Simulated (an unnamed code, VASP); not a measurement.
# RhCl3 (RhCl3 monolayer (from C2/m)): VASP beside the unnamed code

One calculation is typed for both programs; each brings its own data sets and cutoff. How far apart do they land? The structure shown is the end of the unnamed-code relaxation below.

Method: plane waves, with VASP 6.6.1 beside it; single point at PBEsol and single point at HSE06, in the unnamed code.

### 1. Starting point

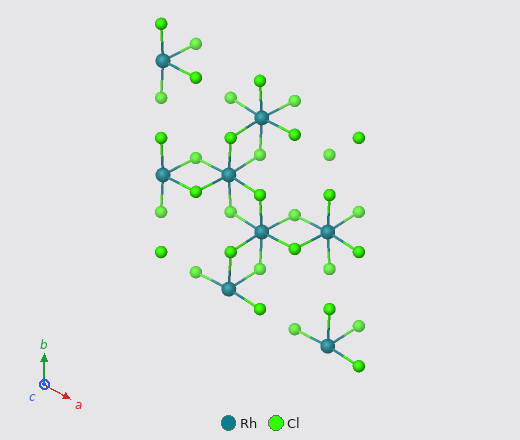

The cell as given, from above (rhodium blue, chlorine green). 2×2×1 cells are drawn. Bonds to atoms that aren't drawn are left out. Some periodic images of atoms are drawn too.

The cell holds 8 atoms: 2 Rh and 6 Cl. Its edges and angles: a = 5.958 Å, b = 5.958 Å, c = 28.788 Å, α = 90.0°, β = 90.0°, γ = 120.0°. Vacuum lies along c. The height across the vacuum is the one that the program set for its solve, not the one typed.

### 2. The unnamed code: relaxation, PBEsol

The unnamed code runs on its default PAW (the set named soft_2) files.

This run makes the geometry at which the two programs are then compared.

input.yaml reads:

```yaml
crystal:
  lattice:
    - [5.947531, 0.0, 0.0]
    - [-2.971296, 5.152138, 0.0]
    - [0.0, 0.0, 26.49423]
  atoms:
    - { symbol: Rh, position: [0.6799902, 0.0139902, 0.5] }
    - { symbol: Rh, position: [0.0139902, 0.6799902, 0.5] }
    - { symbol: Cl, position: [0.0, 1.0, 0.5470712] }
    - { symbol: Cl, position: [0.349, 0.699, 0.5470712] }
    - { symbol: Cl, position: [0.699, 0.349, 0.5470712] }
    - { symbol: Cl, position: [0.6939803, 0.6939803, 0.4529288] }
    - { symbol: Cl, position: [0.9949803, 0.3449803, 0.4529288] }
    - { symbol: Cl, position: [0.3449803, 0.9949803, 0.4529288] }
  periodic: [true, true, false]
basis:
  ecutwfc: 420
  xc_grid: 2
hamiltonian:
  xc: pbesol
kpoints:
  mp_grid: { grid: [7, 7, 1] }
scf:
  occupations: { method: fermi_dirac, width: 0.02 }
  max_iter: 60
relax:
  f_tol: 0.005
  max_steps: 60
  cell: {}
output:
  forces: true
checkpoint:
  write: "../cell.run"
  compress: false
  write_wavefunctions: false
  write_every: 100000
```

Started as:

```
$ dft run input.yaml --threads 4 --pin off --max-ram 10362MiB --backend cpu --events-out ev --progress --plain --runs-dir out
```

Numbers of over 12 decimals in the logs are rounded to 6 here.

Log:

```text
Warning: crystal.periodic: the lattice vector that does not repeat stood 0.000° off the slab's normal, 26.494 Å along it as the deck builds it. The run solves the slab on a vector along the normal, 28.788 Å long, with every atom where it was (on the deck's vector they left 24.00 Å outside them, and the widest stretch free of ions among them is 1.25 Å). A fractional position that the run reports is one of the run's ce [...]
crystal.periodic: the lattice vector that does not repeat stood 0.000° off the slab's normal, 26.494 Å along it as the deck builds it. The run solves the slab on a vector along the normal, 28.788 Å long, with every atom where it was (on the deck's vector they left 24.00 Å outside them, and the widest stretch free of ions among them is 1.25 Å). A fractional position that the run reports is one of the run's cell, which [...]
Engine: dft, aarch64-unknown-linux-gnu
Pseudopotentials: kind: paw
Pseudopotential: Rh, paw, valence charge 17, recommended cutoff 420 eV (normal), Rh.paw
Pseudopotential: Cl, paw, valence charge 7, recommended cutoff 420 eV (normal), Cl.paw
Functional definition: PBEsol
  exchange = pbesol_x
  correlation = pbesol_c
Crystal: 8 atoms, lattice volume = 882.150 Å³
Basis set: ecut = 420 eV, 17177 PW (Γ), exchange–correlation on 80×80×400 points (8 copies of the dense FFT grid, shifted against one another)
Bands: 46, of which v1, the nominal top of the filled ones, is band 38 counted from 1 (37 counted from 0)
Symmetry: 4 space group operations
Space group: C2/m (ITA 12), of the structure as read, at distance tolerance 9.6e-5 Å
k-points: 16 of 49
Non-local potential: Rh, projectors of the file, l = 0: 3, l = 1: 2, l = 2: 2, l = 3: 1
Non-local potential: Cl, projectors of the file, l = 0: 2, l = 1: 2, l = 2: 2
PAW form: soft (Blöchl's): semilocal exchange-correlation on the pseudo side does not see the compensation charge
PAW frozen core: Rh, regenerated for the run's functional, and the local potential with it (the file was generated under x = pbe(κ = 0.804, μ = 0.219515), c = pbe(β = 0.066725))
[...]
relax step   2: F+E_penalty+E_count = -19047.57394311 eV  Δ(F+E_penalty+E_count) = -6.051e-2 eV  max|allowed force component| = 5.633e-2 eV/Å  Δτ_max = 0.0624 Å  P = +0.131 N/m  Ω = 881.675 Å³  energy of the carried Pulay correction = +1.503e-5 eV  fix = [c, alpha, beta]  reactions: c +0.000 N/m; alpha +0.000, beta +0.000 N/m/rad  (7 SCF iters, dr2 threshold 8.00e-7 eV, accepted)
[...]
relax step   3: F+E_penalty+E_count = -19047.57614577 eV  Δ(F+E_penalty+E_count) = -2.203e-3 eV  max|allowed force component| = 1.434e-2 eV/Å  Δτ_max = 0.0132 Å  P = +0.046 N/m  Ω = 883.484 Å³  energy of the carried Pulay correction = -4.212e-5 eV  fix = [c, alpha, beta]  reactions: c +0.000 N/m; alpha +0.000, beta +0.000 N/m/rad  (6 SCF iters, dr2 threshold 1.98e-7 eV, accepted)
[...]
relax step   4: F+E_penalty+E_count = -19047.57629375 eV  Δ(F+E_penalty+E_count) = -1.480e-4 eV  max|allowed force component| = 3.352e-3 eV/Å  Δτ_max = 0.0039 Å  P = +0.015 N/m  Ω = 885.148 Å³  energy of the carried Pulay correction = -9.459e-5 eV  fix = [c, alpha, beta]  reactions: c +0.000 N/m; alpha +0.000, beta +0.000 N/m/rad  (6 SCF iters, dr2 threshold 1.29e-8 eV, accepted)
[...]
relax step   5: F+E_penalty+E_count = -19047.57638039 eV  Δ(F+E_penalty+E_count) = -8.664e-5 eV  max|allowed force component| = 3.339e-3 eV/Å  Δτ_max = 0.0000 Å  P = +0.014 N/m  Ω = 885.148 Å³  fix = [c, alpha, beta]  reactions: c +0.000 N/m; alpha +0.000, beta +0.000 N/m/rad  stress off target by 1.69e-2 N/m on what of the cell is left free  SCF on the basis re-selected at this cell (its energy is not comparable with the rows above)  (6 SCF iters)
basis re-selected at this cell: Δ(F+E_penalty+E_count) = -8.664e-5 eV, ΔP = -0.000 N/m vs the last step (what re-selecting the basis moved, of the pressure what is left beyond the Pulay correction that the steps carried, after the strain that the cell walked since its last selection, with what the two solves' SCF thresholds leave and, on support functions, any second-order correction that the steps lacked; it is no m [...]
SCF converged after 6 iterations
Free energy (F): -19047.576380 eV
Harris-Foulkes:  -19047.576380 eV  (|F-HF|=9.51e-9)
Internal energy: -19047.576380 eV  (E = F + TS)
E sigma→0 (E₀):  -19047.576380 eV
Fermi energy:    -5.618252 eV
--- Per-component energies (eV) ---
  E_band       = -1676.422496
  E_kinetic    = 2109.957529
  E_local      = -108336.110559  (includes V_loc(G=0)·N_el)
  E_nonlocal   = 888.409706
  E_hartree    = 52733.985311
  E_xc         = -1072.824465
  E_vxc        = -1278.556546  (∫ρ·V_xc dr)
  E_paw        = -10899.027535  (= ΣΔE_a)
  E_vpaw       = -528.097137  (= ΣTr[D̂ρ^β])
  E_aug_tail   = 0.002139  (compensation charges beyond the density's cutoff)
  E_ewald      = 45527.008502
  E_core_change = 1.022992  (= ΣΔE_core)
  E_smearing   = -0.000000  (= −TS)
  E_closure    = 0.000000  (closes the sum)
  Σ components = -19047.576380   (vs F -19047.576380, Δ=0.00e0)
--- Forces (eV/Å), atoms counted from 1 ---
  atom   1  Rh     0.00177056    -0.00102280     0.00000000
  atom   2  Rh    -0.00177056     0.00102280     0.00000000
  atom   3  Cl    -0.00067144    -0.00116233     0.00333885
  atom   4  Cl    -0.00066058    -0.00230754     0.00229865
  atom   5  Cl    -0.00166893    -0.00172505     0.00229865
  atom   6  Cl     0.00067144     0.00116233    -0.00333885
  atom   7  Cl     0.00166893     0.00172505    -0.00229865
  atom   8  Cl     0.00066058     0.00230754    -0.00229865
  max |Σ_I F_I| component: 0.00e0 eV/Å
--- 2D stress c σ (N/m, compression-positive) ---
        0.012989       0.002282       0.000000
        0.002282       0.015621      -0.000000
        0.000000      -0.000000       0.000000
  P = ½ c Tr σ = 0.0143 N/m
--- Relaxed structure (4 steps of the walk, 4 accepted, 1 SCFs on fresh bases) ---
  F+E_penalty+E_count = -19047.57638039 eV   max|allowed force component| = 3.339e-3 eV/Å   (the final SCF, on the basis selected at the relaxed cell)
  cell:  # Å, volume = 885.1477 Å³
    - [5.958361, -0.00127259, 0]
    - [-2.977809, 5.160884, 0]
    - [0, 0, 28.788461]
  atoms:
    - { symbol: Rh, position: [0.680309, 0.013671, 0.460154] }
    - { symbol: Rh, position: [0.013671, 0.680309, 0.460154] }
    - { symbol: Cl, position: [-0.00450759, 0.995492, 0.505032] }
    - { symbol: Cl, position: [0.347055, 0.698751, 0.505066] }
    - { symbol: Cl, position: [0.698751, 0.347055, 0.505066] }
    - { symbol: Cl, position: [0.698488, 0.698488, 0.415275] }
    - { symbol: Cl, position: [0.995229, 0.346926, 0.415242] }
    - { symbol: Cl, position: [0.346926, 0.995229, 0.415242] }
```

Wall time 59 s (4 threads of Arm Neoverse V1, shared host); peak memory 1.6 GiB.

The column dr2 measures how far the density is from self-consistency, as an energy; F and HF (Harris–Foulkes) agree once it is small.

### 3. VASP: single point, PBEsol

The same cell, functional, mesh and smearing now go to VASP, with its own data sets and cutoff.

Lines of VASP's logs that name or quote its potential files are left out.

INCAR reads:

```
SYSTEM = RhCl3
PREC = Accurate
ENCUT = 400
EDIFF = 1E-06
NELM = 100
ISMEAR = -1
SIGMA = 0.02
LREAL = .FALSE.
ALGO = Normal
GGA = PS
NBANDS = 44
LASPH = .TRUE.
LORBIT = 11
LWAVE = .FALSE.
LCHARG = .FALSE.
KPAR = 4
NCORE = 2
ISIF = 0
LDIPOL = .TRUE.
IDIPOL = 3
DIPOL = 0.5 0.5 0.46
LVHAR = .TRUE.
```

POSCAR reads:

```
RhCl3
1.0
    5.9583606845     -0.0012725926      0.0000000000
   -2.9778087480      5.1608835219      0.0000000000
    0.0000000000      0.0000000000     28.7884607967
Rh Cl
2 6
Direct
    0.6803093198      0.0136710052      0.4601536391
    0.0136710052      0.6803093198      0.4601536391
    0.9954924103      0.9954924103      0.5050323701
    0.3470546272      0.6987509673      0.5050655750
    0.6987509673      0.3470546272      0.5050655750
    0.6984879147      0.6984879147      0.4152749081
    0.9952293577      0.3469256978      0.4152417032
    0.3469256978      0.9952293577      0.4152417032
```

KPOINTS reads:

```
Automatic mesh
0
Gamma
7 7 1
0 0 0
```

Potentials, in the order of the species: Rh_pv and Cl (PBE family, release 64).

Started as:

```
$ mpirun -np 8 vasp_std
```

Log:

```text
[banner, memory and clock lines left out]
running    8 mpi-ranks, on    1 nodes
 distrk:  each k-point on    2 cores,    4 groups
 distr:  one band on    2 cores,    1 groups

 POSCAR found type information on POSCAR RhCl
 POSCAR found :  2 types and       8 ions
|                                                                             |
|               ----> ADVICE to this user running VASP <----                  |
|                                                                             |
|     You enforced a specific xc type in the INCAR file but a different       |
|     [... a line on the potential file left out ...]
|     I HOPE YOU KNOW WHAT YOU ARE DOING!                                     |
|                                                                             |

 LDA part: xc-table for (Slater+PW92), standard interpolation
 POSCAR, INCAR and KPOINTS ok, starting setup
 FFT: planning ... GRIDC
 FFT: planning ... GRID_SOFT
 FFT: planning ... GRID
 WAVECAR not read
 entering main loop
       N       E                     dE             d eps       ncg     rms          rms(c)
DAV:   1     0.608812244143E+03    0.60881E+03   -0.26911E+04  1696   0.982E+02
DAV:   2     0.720430139537E+02   -0.53677E+03   -0.52079E+03  2124   0.232E+02
DAV:   3    -0.324825371890E+02   -0.10453E+03   -0.10390E+03  1744   0.102E+02
DAV:   4    -0.354960885923E+02   -0.30136E+01   -0.29922E+01  1612   0.215E+01
DAV:   5    -0.355660207350E+02   -0.69932E-01   -0.69902E-01  1744   0.333E+00    0.246E+01
DAV:   6    -0.340397999716E+02    0.15262E+01   -0.11733E+01  1512   0.253E+01    0.134E+01
DAV:   7    -0.338684894173E+02    0.17131E+00   -0.54763E+00  1464   0.223E+01    0.785E+00
DAV:   8    -0.335423253399E+02    0.32616E+00   -0.75418E-01  1468   0.705E+00    0.148E+00
DAV:   9    -0.335231171804E+02    0.19208E-01   -0.13499E-01  1512   0.235E+00    0.633E-01
DAV:  10    -0.335245535078E+02   -0.14363E-02   -0.11303E-02  1488   0.601E-01    0.309E-01
DAV:  11    -0.335245353542E+02    0.18154E-04   -0.16981E-03  1616   0.286E-01    0.136E-01
DAV:  12    -0.335244322834E+02    0.10307E-03   -0.47154E-04  1500   0.157E-01    0.587E-02
DAV:  13    -0.335244646226E+02   -0.32339E-04   -0.94603E-05  1588   0.375E-02    0.279E-02
DAV:  14    -0.335245625130E+02   -0.97890E-04   -0.53496E-05  1568   0.337E-02    0.107E-02
DAV:  15    -0.335246473472E+02   -0.84834E-04   -0.77258E-06  1472   0.996E-03    0.135E-02
DAV:  16    -0.335248105289E+02   -0.16318E-03   -0.23109E-05  1520   0.137E-02    0.107E-02
DAV:  17    -0.335248486869E+02   -0.38158E-04   -0.18620E-06  1212   0.466E-03    0.596E-03
DAV:  18    -0.335248983292E+02   -0.49642E-04   -0.26427E-06  1164   0.699E-03    0.641E-03
DAV:  19    -0.335249056802E+02   -0.73509E-05   -0.17274E-07   852   0.234E-03    0.498E-03
DAV:  20    -0.335249179529E+02   -0.12273E-04   -0.43912E-07   860   0.368E-03    0.123E-03
DAV:  21    -0.335249226999E+02   -0.47470E-05   -0.98456E-08   852   0.156E-03    0.670E-04
DAV:  22    -0.335249275654E+02   -0.48655E-05   -0.13900E-07   932   0.112E-03    0.741E-04
DAV:  23    -0.335249305489E+02   -0.29835E-05   -0.40959E-08   820   0.605E-04    0.830E-04
DAV:  24    -0.335249314931E+02   -0.94418E-06   -0.19457E-08   824   0.471E-04
   1 F= -.33524931E+02 E0= -.33524931E+02  d E =-.130662E-13
```

Parts of OUTCAR (step 3):

```text
ion  position               nearest neighbor table
   1  0.680  0.014  0.460-   4 2.33   7 2.33   3 2.33   6 2.33   8 2.33   5 2.33
   2  0.014  0.680  0.460-   8 2.33   5 2.33   6 2.33   3 2.33   4 2.33   7 2.33
   3  0.995  0.995  0.505-   1 2.33   2 2.33
   4  0.347  0.699  0.505-   1 2.33   2 2.33
   5  0.699  0.347  0.505-   2 2.33   1 2.33
   6  0.698  0.698  0.415-   2 2.33   1 2.33
   7  0.995  0.347  0.415-   1 2.33   2 2.33
   8  0.347  0.995  0.415-   2 2.33   1 2.33

  LATTYP: Found a base centered orthorhombic cell.
 ALAT       =     5.9586302778
 B/A-ratio  =     1.7319463725
 C/A-ratio  =     4.8313890029

 Subroutine GETGRP returns: Found  4 space group operations
 (whereof  2 operations were pure point group operations)

The static configuration has the point symmetry C_1h.
 The point group associated with its full space group is C_2h.

 Found     16 irreducible k-points:

   k-points           NKPTS =     16   k-points in BZ     NKDIM =     16   number of bands    NBANDS=     44

   dimension x,y,z NGX =    40 NGY =   40 NGZ =  192
   dimension x,y,z NGXF=    80 NGYF=   80 NGZF=  384

   ENCUT  =  400.0 eV  29.40 Ry    5.42 a.u.   9.72  9.72 46.95*2*pi/ulx,y,z

   NELECT =      72.0000    total number of electrons

 k-points in reciprocal lattice and weights: Automatic mesh
   0.00000000  0.00000000  0.00000000       0.020
   0.14285714  0.00000000  0.00000000       0.082
   0.28571429  0.00000000  0.00000000       0.082
   0.42857143 -0.00000000  0.00000000       0.082
   0.14285714  0.14285714  0.00000000       0.041
   0.28571429  0.14285714  0.00000000       0.082
   0.42857143  0.14285714  0.00000000       0.082
  -0.42857143  0.14285714  0.00000000       0.082
  -0.28571429  0.14285714  0.00000000       0.082
[...]
0.42857143  0.42857143  0.00000000       0.041
  -0.42857143  0.42857143  0.00000000       0.041

 dipolmoment           0.000000      0.000000      0.000010 electrons x Angstroem

 average (electrostatic) potential at core
       1 -86.6060       2 -86.6060       3-100.1233       4-100.1235       5-100.1235
       6-100.1233       7-100.1235       8-100.1235

 E-fermi :  -4.0366

 k-point     1 :       0.0000    0.0000    0.0000
  band No.  band energies     occupation
    ...
     32      -5.3317      2.00000
     33      -5.3311      2.00000
     34      -5.0739      2.00000
     35      -4.8468      2.00000
     36      -4.8465      2.00000
     37      -2.8385      0.00000
     38      -2.8369      0.00000
     39      -2.5009      0.00000
     40      -2.4999      0.00000
     41       1.0035      0.00000
    ...

 k-point     2 :       0.1429    0.0000    0.0000
  band No.  band energies     occupation
    ...
     32      -5.2825      2.00000
     33      -5.2424      2.00000
     34      -4.9996      2.00000
     35      -4.8666      2.00000
     36      -4.8187      2.00000
     37      -2.8400      0.00000
     38      -2.8186      0.00000
     39      -2.6149      0.00000
     40      -2.5226      0.00000
     41       1.1863      0.00000
    ...

 k-point     3 :       0.2857    0.0000    0.0000
  band No.  band energies     occupation
    ...
     32      -5.2759      2.00000
     33      -5.2185      2.00000
     34      -4.9292      2.00000
     35      -4.8549      2.00000
     36      -4.7185      2.00000
     37      -2.8334      0.00000
     38      -2.7983      0.00000
     39      -2.7476      0.00000
     40      -2.5918      0.00000
     41       1.6538      0.00000
    ...

  energy-cutoff  :      400.00
  volume of cell :      885.15
      direct lattice vectors                 reciprocal lattice vectors
     5.958360684 -0.001272593  0.000000000     0.167852083  0.096849967  0.000000000
    -2.977808748  5.160883522  0.000000000     0.000041390  0.193789154  0.000000000
     0.000000000  0.000000000 28.788460797     0.000000000  0.000000000  0.034736140

 POSITION                                       TOTAL-FORCE (eV/Angst)
 -----------------------------------------------------------------------------------
      4.01282      0.06969     13.24711         0.001353     -0.000782     -0.000000
     -1.94437      3.51098     13.24711        -0.001353      0.000782     -0.000000
      2.96712      5.13635     14.53910        -0.005262     -0.009109     -0.011467
     -0.01287      3.60573     14.54006        -0.005238      0.005364     -0.012535
      3.12995      1.79022     14.54006         0.007263     -0.001857     -0.012535
      2.08188      3.60393     11.95513         0.005262      0.009109      0.011467
      4.89686      1.78918     11.95417        -0.007263      0.001857      0.012535
     -0.89649      5.13582     11.95417         0.005238     -0.005364      0.012535
 -----------------------------------------------------------------------------------
    total drift:                               -0.000007     -0.000012      0.000072

  FREE ENERGIE OF THE ION-ELECTRON SYSTEM (eV)
  ---------------------------------------------------
  free  energy   TOTEN  =       -33.5249314931 eV

  energy  without entropy=      -33.5249314931  energy(sigma->0) =      -33.52493149

 vacuum level on the upper side and lower side of the slab         1.826         1.826

 total charge
# of ion       s       p       d       tot
------------------------------------------
    1        0.332   6.308   7.098  13.738
    2        0.332   6.308   7.098  13.738
    3        1.595   3.440   0.000   5.036
    4        1.595   3.440   0.000   5.036
    5        1.595   3.440   0.000   5.036
    6        1.595   3.440   0.000   5.036
    7        1.595   3.440   0.000   5.036
    8        1.595   3.440   0.000   5.036
--------------------------------------------------
tot         10.236  33.259  14.196  57.690

[... 3 further parts left out ...]
```

This run has no spin polarisation, although Rh can carry a moment.

### 4. Comparison

Known differences besides the PAW data sets themselves: the unnamed code cuts the interaction across the vacuum, VASP repeats the sheet with a dipole correction; the data sets hold 76 valence electrons in the unnamed code (default PAW (the set named soft_2) files) and 72 in VASP; the cutoff is 420 eV in the unnamed code and 400 eV in VASP; the unnamed code makes its cores anew for this functional, VASP keeps those of its PBE data sets. Total energies have different zeros and are not compared.

Both answers:

| quantity | unnamed code | VASP | difference |
| --- | --- | --- | --- |
| gap on the k mesh (eV) | 1.767 | 1.770 | -0.003 |

At this near-relaxed geometry the largest component of a force difference is 15 meV/Å.

(Part 1 of 2 ends here.)

[Lines on the potential files, build, host, timing and source positions are cut from VASP's logs without a mark.]

[Logs are printed without paths, hosts, clocks, repeated set-up lines and the standing remarks that a program may print on its own settings, such as how far it seeks lower states.]

[Hosts, paths, dates, database ids (printed as entryN), source tags and the programs' standing remarks are cut or masked in the printed files.]
